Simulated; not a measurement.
# ZnO (P6_3mc): Te_O, q = −1, part 2 of 2

Wanted: the geometry of Te_O at charge −1 in ZnO (P6_3mc), and the states that it brings. We take a cell of 72 host atoms with 1 O taken out and 1 Te put in.

Plane-wave PAW DFT, r2SCAN; relaxation and single points of a defect supercell at fixed charge in a uniform background.

So far: The starting structure; Relaxing the atoms, r2SCAN.

### 2. Relaxing the atoms, r2SCAN (continued)

Level of this step: plane-wave PAW DFT, r2SCAN; relaxation of all atoms of a defect supercell at fixed charge in a uniform background; PAW set soft_1.

Step by step:

```tsv
step	energy less that of the first step (eV)	largest force component (eV/Å)
1	0.0000	12.8226
2	-5.9595	4.6008
3	-8.9800	1.7737
4	-9.5484	0.1904
5	-9.5658	0.0760
6	-9.5684	0.0977
7	-9.5634	0.1459
8	-9.5697	0.0296
9	-9.5697	0.0028
```

Relaxation step 7 was tried and not accepted.

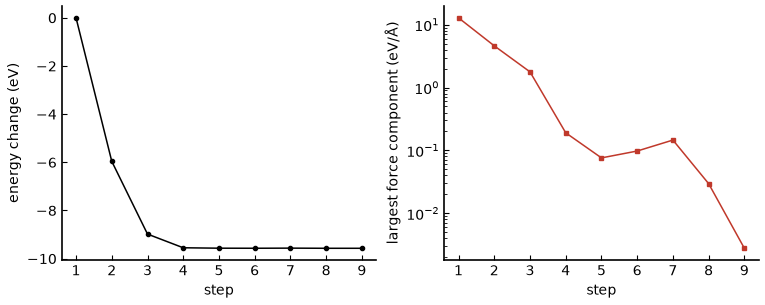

Energy and largest force along the relaxation.

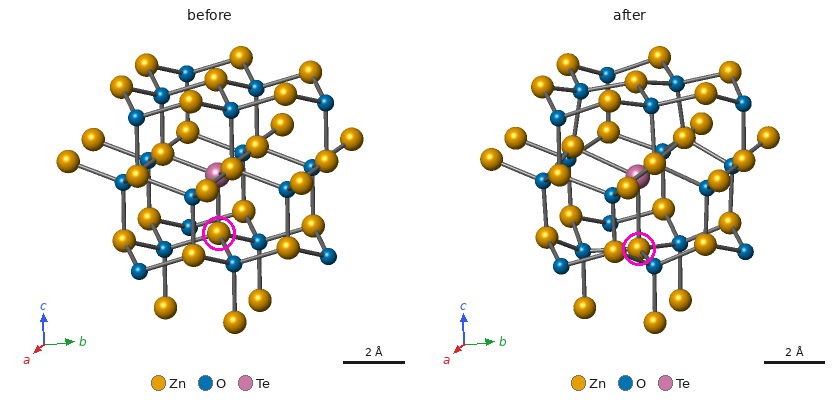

Before and after: the atoms that start within 5 Å of the centre. Zn33, which moves most, is ringed if it is among them.

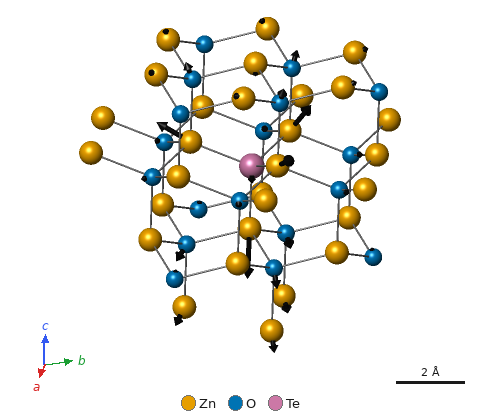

Displacements in the relaxation from the typed sites near the centre, exaggerated; the longest in the cell stands for 0.64 Å.

The atoms that moved most (Å, from the sites as typed, ahead of the random displacement):

```tsv
atom	dx	dy	dz	length
Zn33	0.002	-0.003	-0.642	0.642
Zn62	0.341	0.198	0.208	0.446
Zn38	-0.341	0.197	0.204	0.444
Zn30	-0.001	-0.388	0.206	0.439
O60	0.080	0.046	-0.185	0.207
O28	0.000	-0.094	-0.184	0.207
O36	-0.079	0.044	-0.182	0.204
Zn58	0.060	0.034	-0.174	0.187
```

The largest force component ends at 0.0028 eV/Å, within the tolerance of 0.02 eV/Å. The energy fell by 9.57 eV, counted from the randomly displaced start.

Neighbours of Te35 at the end:

```tsv
atom	distance (Å)
Zn62	2.452
Zn30	2.453
Zn38	2.454
Zn33	2.500
Zn37	3.298
O36	3.310
O60	3.311
O67	3.314
O59	3.316
O28	3.316
O43	3.317
O27	3.318
O3	3.319
O11	3.321
```

### 3. Single point on the relaxed structure

Defect states can disperse in a cell of this size, so the energy is taken again at a 2×2×2 shifted mesh, on the relaxed structure. This run also reports how far each state near the gap is spread, and the spin density at the nuclei.

The sampling is now a 2×2×2 shifted mesh.

Contents of qm1_M1.point/input.yaml:

```yaml
crystal:
  checkpoint: "../qm1_M1.relax.run"
  host: checkpoint
total_charge: -1
basis:
  ecutwfc: 500
  xc_grid: 2
hamiltonian:
  xc: r2scan
  pseudopotentials: { kind: paw, paw: { folder: soft_1 } }
kpoints:
  mp_grid: { grid: [2, 2, 2], shift: [0.5, 0.5, 0.5] }
magnetization:
  spin_polarized: true
  initial_magnetization: 1
  spin_locking: { lock_magnetization: hard }
scf:
  occupations: { method: fermi_dirac, width: 0.01 }
  max_iter: 80
output:
  forces: true
  eigenvalues: true
  charged_corrections:
    epsilon: [5.3, 5.3, 5.34]
    static_epsilon: [10.07, 10.07, 10.93]
    defect_position: [0.555556, 0.444444, 0.439946]
  eigenstates: { localisation: true }
  populations: true
  efg: {}
  band_densities: [{ bands: [v1, v1] }, { bands: [c1, c1] }]
  write_density: true
  write_potential: true
  volumetric_format: npy
checkpoint:
  read: "../qm1_M1.relax.run"
  write: "../qm1_M1.point.run"
  compress: false
  write_wavefunctions: false
  write_every: 100000
```

Run with:

```console
> dft run input.yaml --threads 4 --pin off --max-ram 15073MiB --backend cpu --events-out ev --progress --plain --runs-dir out
```

Numbers of over 12 decimals in the logs are rounded to 6 here.

What it wrote:

```text
[...]
crystal.checkpoint: the structure is that of <dir>, a `relax` run, at its step 9: its result, under r2scan at a charge of -1 e; 72 atoms read, 0 with a starting moment; crystal.structure_sha256 for this input is
Te: output.efg is read without spin–orbit coupling, which moves field gradients at and beside such atoms by some per cent and up to a factor of two; PAW files take it under magnetization.noncollinear and magnetization.spin_orbit
[...]
Crystal: 72 atoms, lattice volume = 850.248 Å³
Basis set: ecut = 500 eV, 21561 PW (Γ), exchange–correlation on 144×144×160 points (8 copies of the dense FFT grid, shifted against one another)
Bands: 402, of which v1, the nominal top of the filled ones, is band 330 counted from 1 (329 counted from 0)
Symmetry: 1 space group operations
[...]
k-points: 4 of 8 (time reversal used)
[...]
Stability of the state it starts from, as read at its close in the collinear treatment: not read, because the mixer in use, unlike msr1, does not test its closes by its own steps (another_mixer); its run was given moments
Starting moments: Σ|m| = 1 μB on 72 of 72 sites; this step starts from the density that it was given
[...]
SCF iter  10: F=-146631.760146 eV  HF=-146631.760146 eV  |F-HF|=2.56e-9  |Δ(HF+E_count)|=   7.04e-9  Δρ=9.98e-7 (↑9.64e-7 ↓9.98e-7)  dr2=2.17e-8  dr2_τ=2.80e-10  dr2_m=2.13e-10  M=1.000 μB ∫|m|=1.030 μB  ethr=9.36e-12  ⟨swp⟩=7.0  Hψ=16426  notcnv=0
SCF 1 converged in 10 iterations: F = -146631.760146 eV  dr2 = 2.17e-8
[...]
this state was not tested for a lower state beside it, because the mixer in use, unlike msr1, does not test its closes by its own steps (another_mixer; see scf.mixing.algorithm and scf.lower_state_search)
SCF converged after 10 iterations
Magnetization: 1.0000 μB (330.0000 up, 329.0000 down)
Absolute magnetization: 1.0436 μB (∫|ρ↑−ρ↓|, with the PAW one-centre terms)
[...]
Per-site moments (μB) at R_I (Å): [(0.00200882, 0.809904), (0.00198331, 0.808568), (0.00818523, 0.794892), [... 69 left out ...]
Free energy (F): -146631.760146 eV
[...]
Internal energy: -146631.760146 eV  (E = F + TS)
E sigma→0 (E₀):  -146631.760146 eV
Fermi energy:    9.713270 (↑ 10.369394, ↓ 8.651838) eV
[...]
--- Forces (eV/Å), atoms counted from 1 ---
  atom   1  Zn    -0.00726178     0.01065183     0.00654829
  atom   2  Zn     0.00886311    -0.00613704     0.01123611
  atom   3  O     -0.01280604    -0.01493050     0.00628577
  [... 23 atoms left out ...]
  atom  27  O     -0.01168774    -0.00703729     0.00210586
  [... 2 atoms left out ...]
  atom  30  Zn     0.00873292     0.00661581     0.00529943
  [... 2 atoms left out ...]
  atom  33  Zn    -0.00605485     0.00554508    -0.00496143
  [... 1 atom left out ...]
  atom  35  Te    -0.01086457    -0.01032102    -0.00819233
  [... 1 atom left out ...]
  atom  37  Zn     0.00197564     0.00652550     0.00609820
  atom  38  Zn     0.01010211    -0.00652526     0.00680309
  [... 20 atoms left out ...]
  atom  59  O     -0.00092135     0.01123313    -0.00338335
  [... 2 atoms left out ...]
  atom  62  Zn     0.00242162    -0.00885374     0.00349213
  [... 4 atoms left out ...]
  atom  67  O      0.00192934     0.02009188    -0.00571209
  [... 5 atoms left out ...]
  max |Σ_I F_I| component: 5.74e-4 eV/Å
--- PAW observables at the nuclei: V_zz in 10²¹ V/m², potentials from the cell's mean, atoms counted from 1 ---
  [... 4 lines on atoms farther from the defect left out ...]
  atom   3  O  V_zz =    -3.511293   η = 0.7392   by run symmetry: allowed
            electrostatic potential = -624.521954 V   contact ρ = 2155.671247 e/Å³   contact ρ_s (e/Å³): all electrons +0.356398, valence +0.353113
  [... 46 lines on atoms farther from the defect left out ...]
  atom  27  O  V_zz =    -3.414726   η = 0.7471   by run symmetry: allowed
[...]
atom  30  Zn V_zz =    +4.434533   η = 0.0301   by run symmetry: allowed
[...]
atom  33  Zn V_zz =    +5.761242   η = 0.0246   by run symmetry: allowed
[...]
atom  35  Te V_zz =    +5.445454   η = 0.2741   by run symmetry: allowed
[...]
atom  37  Zn V_zz =    +2.856569   η = 0.0279   by run symmetry: allowed
[...]
atom  38  Zn V_zz =    +4.541281   η = 0.0349   by run symmetry: allowed
[...]
atom  59  O  V_zz =    -3.437483   η = 0.7532   by run symmetry: allowed
[...]
atom  62  Zn V_zz =    +4.487350   η = 0.0227   by run symmetry: allowed
[...]
atom  67  O  V_zz =    -3.523602   η = 0.7462   by run symmetry: allowed
[...]
F Makov-Payne    = n/a  (the rows are of the electrons' constant alone; dft place-levels tells what screens the charge)
[...]
--- Band table (eV; the first three rows and the last of 8) ---
[...]
[... further k-points left out ...]
--- Löwdin populations: 72 sites ---
  site symbol       q [e]    m [muB]
     0     Zn     10.5307     0.0133
     1     Zn     10.5328     0.0163
     2      O      7.3227     0.0091
  [... 23 atoms left out ...]
    26      O      7.3227     0.0103
  [... 2 atoms left out ...]
    29     Zn     10.5994     0.0122
  [... 2 atoms left out ...]
    32     Zn     10.5821     0.0097
  [... 1 atom left out ...]
    34     Te     17.0569     0.0271
  [... 1 atom left out ...]
    36     Zn     10.5445     0.0189
    37     Zn     10.6007     0.0132
  [... 20 atoms left out ...]
    58      O      7.3227     0.0103
  [... 2 atoms left out ...]
    61     Zn     10.5991     0.0122
  [... 4 atoms left out ...]
    66      O      7.3226     0.0091
  [... 5 atoms left out ...]
  spilling = 0.009255 (of n_electrons = 659.000000)
--- Band densities, each state counted as filled ---
  window                                       electrons  max residual (eV)  cut levels
  bands: [v1, v1]                    1.000000 + 1.000000             1.2e-4           0
  bands: [c1, c1]                    1.000000 + 1.000000             1.1e-4           0
```

The job ended after 9.6 min (4 threads of Arm Neoverse V1, shared host; peak memory 8.4 GiB; 36 min of CPU time).

Reading the cycles: dr2 is the Hartree energy of the density residual (eV), the measure of convergence; HF is the Harris–Foulkes estimate of the energy, which meets the free energy F at convergence.

Under r2SCAN at a 2×2×2 shifted mesh the largest force component on this structure is 0.03 eV/Å.

From eigenstates.tsv, first k-point; energies on the run's zero. The participation number counts the atoms that a state is spread over, of 72; bands count from 0.

```tsv
spin	band	energy (eV)	occupation	participation	largest share on	share
down	323	6.898	1.00	51.4	O44	0.04
down	324	7.015	1.00	55.2	O20	0.03
down	325	7.072	1.00	53.5	O52	0.04
down	326	7.515	1.00	7.5	Te35	0.33
down	327	7.606	1.00	7.9	Te35	0.31
down	328	7.733	1.00	7.4	Te35	0.32
down	329	10.031	0.00	70.1	O48	0.02
down	330	10.846	0.00	59.3	O48	0.03
down	331	10.957	0.00	57.2	Zn37	0.03
down	332	11.197	0.00	67.2	O23	0.02
down	333	11.743	0.00	58.7	O52	0.03
up	324	6.998	1.00	55.2	O20	0.03
up	325	7.056	1.00	53.4	O52	0.04
up	326	7.496	1.00	7.5	Te35	0.33
up	327	7.588	1.00	7.9	Te35	0.31
up	328	7.715	1.00	7.3	Te35	0.32
up	329	9.985	1.00	70.0	O48	0.02
up	330	10.798	0.00	59.1	O48	0.03
up	331	10.913	0.00	57.2	Zn37	0.03
up	332	11.154	0.00	67.0	O23	0.02
up	333	11.701	0.00	58.6	O52	0.03
up	334	11.857	0.00	58.4	O39	0.03
```

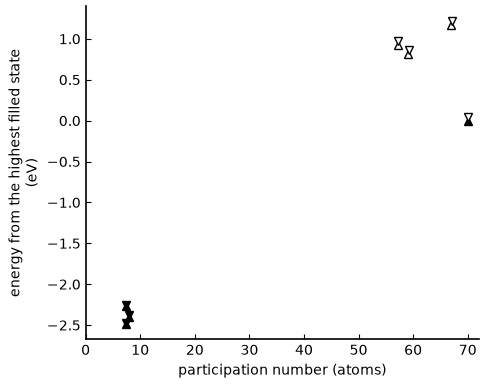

States next to the filling edge at the first k-point: energy against spread. Filled marks are occupied, open marks empty; triangles up and down are the spins.

Valence electrons by atom (Löwdin), nearest atoms first, with the excess over far atoms of the same element, which can also hold differences between inequivalent host sites (the log counts sites from 0):

```tsv
atom	distance from the centre (Å)	electrons	excess
Te35	0.12	17.057	-
Zn30	2.41	10.599	0.064
Zn38	2.41	10.601	0.065
Zn62	2.41	10.599	0.064
Zn33	2.62	10.582	0.047
Zn37	3.18	10.544	0.009
O3	3.31	7.323	-0.004
O27	3.31	7.323	-0.004
```

The atoms' spheres hold 0.43 of the 1 μB, none over 0.02 μB.

Isotropic hyperfine couplings from the contact spin densities (Fermi contact term with core polarisation, no dipolar part), the largest:

```tsv
atom	isotope	distance from the centre (Å)	contact spin density (e/Å³)	A (MHz)
Te35	125Te	0.12	1.79	-376.9
O24	17O	5.59	0.607	-54.5
O16	17O	5.59	0.596	-53.5
O48	17O	5.59	0.593	-53.3
O19	17O	5.60	0.575	-51.7
O23	17O	7.63	0.515	-46.2
O39	17O	5.21	0.514	-46.2
O8	17O	4.55	0.512	-46.0
O72	17O	4.55	0.509	-45.7
O40	17O	3.38	0.496	-44.5
```

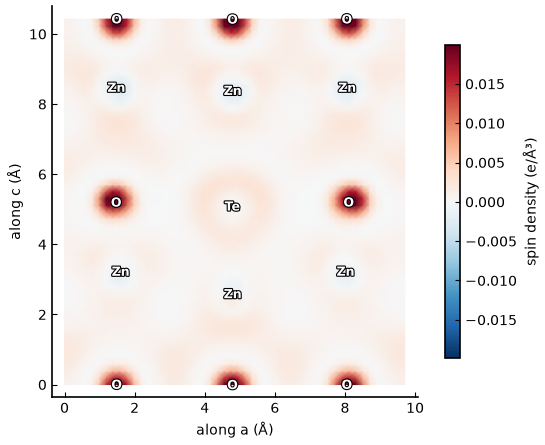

Spin density in the ac plane at fractional y = 0.444, through the centre, with atoms of Zn and O and Te within 0.45 Å of it.

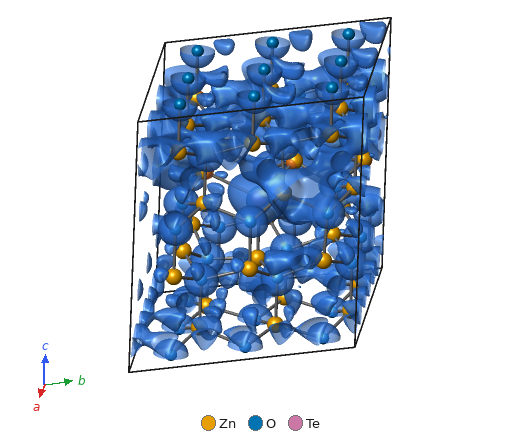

Surfaces of spin density = ±0.0016 e/Å³, which hold about 50 % of the integral of its size. The two colours are the two signs.

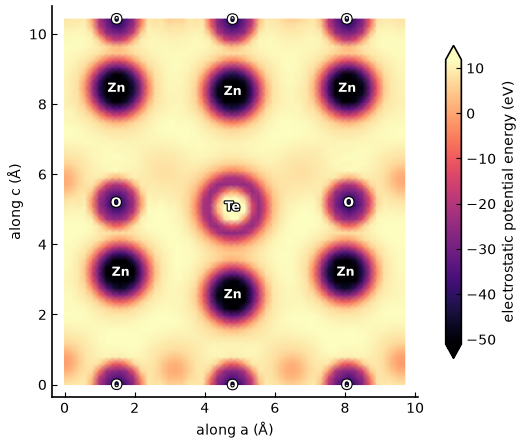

Electrostatic potential energy in the ac plane at fractional y = 0.444, through the centre, with atoms of Zn and O and Te within 0.45 Å of it. With pseudopotentials it is smooth inside the atoms' cores, unlike the true potential.

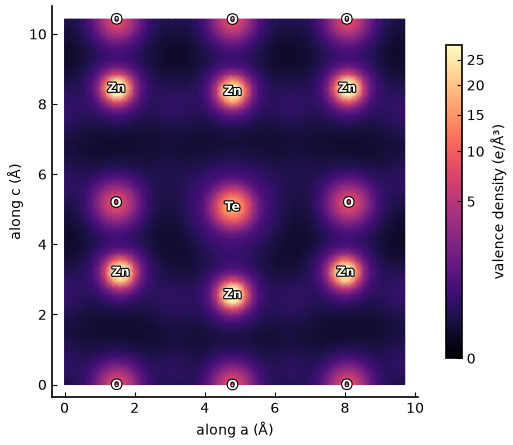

Valence density in the ac plane at fractional y = 0.444, through the centre, with atoms of Zn and O and Te within 0.45 Å of it. It is the smooth field of the valence electrons, not physical close to the nuclei. The colour scale is stretched toward low values.

From the caveats of place-levels on the r2SCAN run of this state at a 2×2×2 shifted mesh, each cut to its opening words:

- charge −1 (1 μB): it parts from the run at its places by a charge that spreads by about 3.2 Å along one vector (1.5 Å or more is wide), by its potential at epsilon [5.3, 5.3, [...]
- charge −1 (1 μB): a band-filling correction moves a carrier to the host's band edge, which changes its energy by -1.280 eV
- charge −1 (1 μB): its displacements don't fall off away from the defect: farther atoms stand 0.05 Å off the host's places
- charge −1 (1 μB): its moments are held at its close (magnetization.spin_locking), by a field of 0.272 eV a Bohr magneton, and its energy and levels are of the state that this [...]
- charge −1 (1 μB): flagged: stability check not made

### 4. Outcome

```json
{"charge": "−1", "total moment": "1.00 μB, locked in the input", "energy gained in the first finished relaxation of this state as set up": "9.57 eV, from the randomly displaced start", "largest displacement from the ideal sites": "0.64 Å", "neighbours of Te35": "Zn 2.45, Zn 2.45, Zn 2.45, Zn 2.50, Zn 3.30, O 3.31, O 3.31, O 3.31, O 3.32, O 3.32, O 3.32, O 3.32, O 3.32, O 3.32 Å", "move of Te35 off its site": "0.12 Å", "states at the filling edge": "highest filled above lowest empty"}
```

What this shows: At charge −1 the cell relaxes by 9.57 eV from its start (a figure that depends in part on that start) in its first finished relaxation; after the last one (r2SCAN) atoms stand up to 0.64 Å from the ideal sites. place-levels (r2SCAN) holds charge −1 at 1 μB, and puts (0/−1) at 1.26 eV (with band filling) above the valence top, with a gap of 1.23 eV. The energy fell by 9.570 eV from the randomly displaced start; against the sites as typed, Zn33 ends farthest off, by 0.64 Å. Against a neutral run at the same places, place-levels reads the difference in charge as wide (3.15 Å where it is widest against the cell, wide from 1.46 Å); the carrier so read can be that of either run. Under r2SCAN at a 2×2×2 shifted mesh, the highest filled level lies above the lowest empty one, over k-points or spin channels, under a smearing of 0.01 eV. Under r2SCAN at a 2×2×2 shifted mesh, the place-levels run that reads this state adds a band-filling term of -1.28 eV, which it does where it finds carriers beyond a band edge of the host. Under r2SCAN the spin or a carrier reads as spread out; as far as it is, those hyperfine couplings shrink as the cell grows and aren't those of a centre alone. Limits: r2SCAN makes the gap too small and tends to spread out bound carriers; spin–orbit coupling, which can matter with heavy atoms, is left out.

[Logs are printed without paths, hosts, clocks, repeated set-up lines and the standing remarks that a program may print on its own settings, such as how far it seeks lower states.]

[Hosts, paths, dates, database ids (printed as entryN), source tags and the programs' standing remarks are cut or masked in the printed files.]

[A defect's name tells the site on which it was built; relaxed atoms can leave that site.]

[For some hosts the program warned that the k-mesh of the response run may be too coarse for force constants and the static dielectric constant; such warnings are not shown here.]
